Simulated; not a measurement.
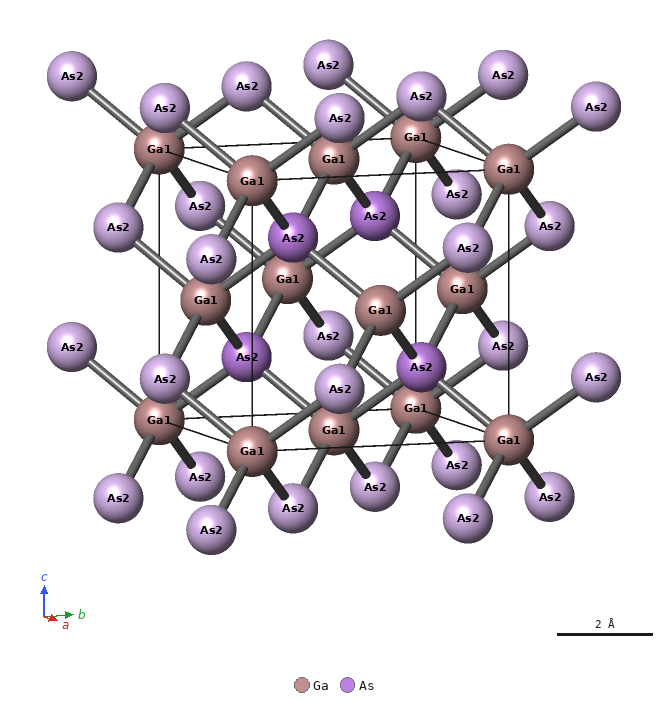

The structure as given in the input (ball-and-stick view of the cell 4 times as large as that of the calculation, set on its symmetry axes, seen slightly off an axis; neighbours outside the cell are drawn fainter; atoms are numbered from 1 in the order of the input). Near neighbours in the crystal (not all of them lie inside the picture): Ga has 4 As at 2.49 Å; As has 4 Ga at 2.49 Å.

Run report: GaAs, field-gradient calculation

- system: GaAs (2 atoms in the cell)
- method: DFT, PBE, plane waves, PAW, no spin polarisation

The structure derives from a Materials Project entry. Figures and captions count atoms from 1; the log counts them from 0 in places.

**Input**
```yaml
crystal:
  lattice:
    - [0.0, 2.8750910496, 2.8750910496]
    - [2.8750910496, 0.0, 2.8750910496]
    - [2.8750910496, 2.8750910496, 0.0]
  atoms:
    - { symbol: Ga, position: [0.0, 0.0, 0.0] }
    - { symbol: As, position: [0.75, 0.75, 0.75] }
kpoints:
  mp_grid: { grid: [8, 8, 8] }
scf:
  occupations: { method: fermi_dirac, width: 0.02 }
  n_extra_bands: 4
hamiltonian:
  xc: pbe
  pseudopotentials: { kind: paw, frozen_core: stored }
output:
  forces: true
  stress: true
  populations: true
  efg: { quadrupole_moments_barn: { Ga: 0.107, As: 0.311 } }
```

Launched with:
```bash
dft run input.yaml --threads 1 --pin off --max-ram 3072MiB --backend cpu --events-out ev --progress --plain --runs-dir out
```

**Log**
```
scf.n_extra_bands = 4 over 14 filled bands (N_el = 28.0): the run solves 18 bands
Engine: dft, x86_64-unknown-linux-gnu
Pseudopotentials: kind: paw
Pseudopotential: Ga, paw, valence charge 13, recommended cutoff 420 eV (normal), Ga.paw
Pseudopotential: As, paw, valence charge 15, recommended cutoff 420 eV (normal), As.paw
Functional definition: PBE
  parameter kappa = 0.804
  parameter beta = 0.06672455060314922
  exchange = pbe_x(kappa = kappa, mu = beta*pi^2/3)
  correlation = pbe_c(beta = beta)
Crystal: 2 atoms, lattice volume = 47.532 Å³
Basis set: ecut = 420 eV, 941 PW (Γ), exchange–correlation on 60×60×60 points (8 copies of the dense FFT grid, shifted against one another)
Bands: 18, of which v1, the nominal top of the filled ones, is band 14 counted from 1 (13 counted from 0)
Symmetry: 24 space group operations
Space group: F-43m (ITA 216), of the structure as read, at distance tolerance 3.6e-5 Å
k-points: 29 of 512 (time reversal used)
Non-local potential: Ga, projectors of the file, l = 0: 2, l = 1: 2, l = 2: 3, l = 3: 1
Non-local potential: As, projectors of the file, l = 0: 2, l = 1: 2, l = 2: 3, l = 3: 1
PAW form: soft (Blöchl's): semilocal exchange-correlation on the pseudo side does not see the compensation charge
PAW one-centre angular grid: Ga, 590 points (default); XC on 64 Gauss nodes
PAW one-centre angular grid: As, 590 points (default); XC on 64 Gauss nodes
Initial density: superposition of atomic densities (neutral atoms: chi_scale 0, normalization atom), corrected by the library's trained network
Initial wavefunctions: pseudopotential atomic-orbital guess
Functional: x = pbe(κ = 0.804, μ = 0.2195149727645171), c = pbe(β = 0.06672455060314922)
SCF iter   1: F=—  HF=-8639.856456 eV  |F-HF|=—  |Δ(HF+E_count)|=         —  Δρ=1.82e-3  dr2=2.76e-3  ethr=1.77e-3  ⟨swp⟩=6.0  Hψ=2435  notcnv=0
preconditioner: auto → none  [insulator: Δε(μ)=0.132 eV  Ē_g=15.252 eV  σ=0.020 eV  W_gap=0.92  n_scr=14 (ndim 8)  ℏωp=22.9 eV  f_vac=0.105  D(μ)=0.02/eV (n_scr^D=0)  ε∞_Penn≈3.2]
SCF iter   2: F=—  HF=-8639.855570 eV  |F-HF|=—  |Δ(HF+E_count)|=   8.86e-4  Δρ=8.08e-4  dr2=3.22e-4  ethr=9.84e-6  ⟨swp⟩=2.0  Hψ=1131  notcnv=0
SCF iter   3: F=—  HF=-8639.855514 eV  |F-HF|=—  |Δ(HF+E_count)|=   5.63e-5  Δρ=2.78e-4  dr2=4.51e-5  ethr=1.15e-6  ⟨swp⟩=2.0  Hψ=841  notcnv=0
SCF iter   4: F=—  HF=-8639.855536 eV  |F-HF|=—  |Δ(HF+E_count)|=   2.20e-5  Δρ=1.11e-4  dr2=6.58e-6  ethr=1.61e-7  ⟨swp⟩=2.0  Hψ=783  notcnv=0
SCF iter   5: F=—  HF=-8639.855544 eV  |F-HF|=—  |Δ(HF+E_count)|=   7.93e-6  Δρ=1.87e-5  dr2=1.50e-7  ethr=2.35e-8  ⟨swp⟩=2.0  Hψ=783  notcnv=0
SCF iter   6: F=-8639.855544 eV  HF=-8639.855544 eV  |F-HF|=1.55e-10  |Δ(HF+E_count)|=   3.55e-7  Δρ=3.84e-6  dr2=7.49e-9  ethr=3.57e-10  ⟨swp⟩=5.1  Hψ=2355  notcnv=0
SCF 1 converged in 6 iterations: F = -8639.855544 eV  dr2 = 7.49e-9
  greatest PAW one-centre occupation: 0.999 electrons in one spin orbital (limit 2), on the As atom at site 1 (counted from 0), in its partial waves of l = 2
```

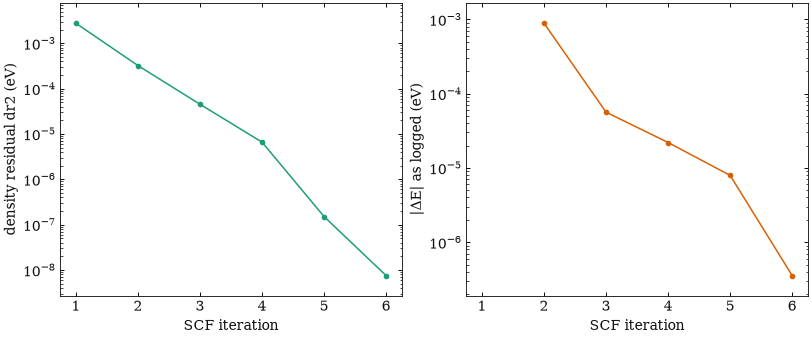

Convergence of the self-consistent field: density residual dr2 and size of the energy change against the SCF iteration. The residual falls at every step.

```
SCF converged after 6 iterations
Free energy (F): -8639.855544 eV
Harris-Foulkes:  -8639.855544 eV  (|F-HF|=1.55e-10)
Internal energy: -8639.855510 eV  (E = F + TS)
E sigma→0 (E₀):  -8639.855527 eV
Entropy (-TS):   -0.000035 eV (-0.017 meV/atom)
Fermi energy:    7.593859 eV
--- Per-component energies (eV) ---
  E_band       = -328.174952
  E_kinetic    = 218.129828
  E_local      = -3989.047610  (includes V_loc(G=0)·N_el)
  E_nonlocal   = -245.740842
  E_hartree    = 2002.507499
  E_xc         = -147.787866
  E_vxc        = -136.570552  (∫ρ·V_xc dr)
  E_paw        = -3824.470484  (= ΣΔE_a)
  E_vpaw       = -179.958016  (= ΣTr[D̂ρ^β])
  E_aug_tail   = -0.000105  (compensation charges beyond the density's cutoff)
  E_ewald      = -2653.445930
  E_smearing   = -0.000035  (= −TS)
  E_closure    = 0.000000  (closes the sum)
  Σ components = -8639.855544   (vs F -8639.855544, Δ=0.00e0)
--- Forces (eV/Å), atoms counted from 1 ---
  atom   1  Ga    -0.00000000     0.00000000     0.00000000
  atom   2  As     0.00000000    -0.00000000     0.00000000
  max |Σ_I F_I| component: 1.46e-16 eV/Å
--- Stress (GPa, compression-positive) ---
       -0.175979       0.000000      -0.000000
        0.000000      -0.175979       0.000000
       -0.000000       0.000000      -0.175979
  P = ⅓ Tr σ = -0.1760 GPa (-1.760 kbar)
--- PAW observables at the nuclei: V_zz in 10²¹ V/m², potentials from the cell's mean, atoms counted from 1 ---
  atom   1  Ga V_zz =    -0.000000   η = 0.0000   by run symmetry: forbidden   C_q = -0.0000 MHz
            electrostatic potential = -4130.079259 V   contact ρ = none
  atom   2  As V_zz =    +0.000000   η = 0.0000   by run symmetry: forbidden   C_q = +0.0000 MHz
            electrostatic potential = -4513.836739 V   contact ρ = none
--- Band table (eV; the first three rows and the last of 29) ---
  k-point 0: bands = ["-27.5710", "-27.5710", "-27.5710", "-27.5630", "-27.5630", "-7.1906", "-7.1906", "-7.1906", "-7.1235", "-7.1235", "-4.8633", "7.5117", "7.5117", "7.5117", "7.6534", "11.2348", "11.2348", "11.2348"]
  k-point 1: bands = ["-27.5710", "-27.5709", "-27.5709", "-27.5630", "-27.5630", "-7.2013", "-7.1876", "-7.1876", "-7.1236", "-7.1236", "-4.6941", "5.5163", "7.2944", "7.2944", "8.8649", "11.5603", "11.5603", "11.6150"]
  k-point 2: bands = ["-27.5709", "-27.5707", "-27.5707", "-27.5629", "-27.5629", "-7.2253", "-7.1811", "-7.1811", "-7.1232", "-7.1232", "-4.2228", "3.4690", "6.8823", "6.8823", "8.8002", "12.0609", "12.0609", "13.2266"]
  k-point 28: bands = ["-27.5708", "-27.5705", "-27.5696", "-27.5631", "-27.5625", "-7.2735", "-7.1642", "-7.1530", "-7.1323", "-7.1202", "-2.5333", "1.0964", "4.2133", "4.4045", "11.8964", "12.2077", "12.7632", "13.5371"]
--- Löwdin populations: 2 sites ---
  site symbol       q [e]
     0     Ga     12.9422
     1     As     15.0178
  spilling = 0.001429 (of n_electrons = 28.000000)
```

**File populations.tsv**
```
# site	symbol	l	j	q
# orbitals = lowdin
# n_electrons = 28.000000
# spilling = 0.001429
0	Ga	0_4S	-	1.150473
0	Ga	1_4P	-	1.802952
0	Ga	2_3D	-	9.988728
1	As	0_4S	-	1.490004
1	As	1_4P	-	3.530609
1	As	2_3D	-	9.997234
```

**Summary**

- outcome: converged
- space group (tolerance 0.01 Å): F-43m (216)
- electrons treated: 28
- free energy: −8639.8555 eV
- Fermi energy: 7.594 eV
- pressure: −0.18 GPa
- field gradient V_zz (10²¹ V/m²): zero at all sites
- largest force (length of the vector), held atoms and coordinates included: under 0.001 eV/Å
- hardware: 1 thread of AMD EPYC (Zen 4), 64 GiB of memory available, shared host
- wall time: 1.7 s
- peak memory: 0.38 GiB

**Notes**

Settings chosen away from the usual ones: scf.n_extra_bands = 4.
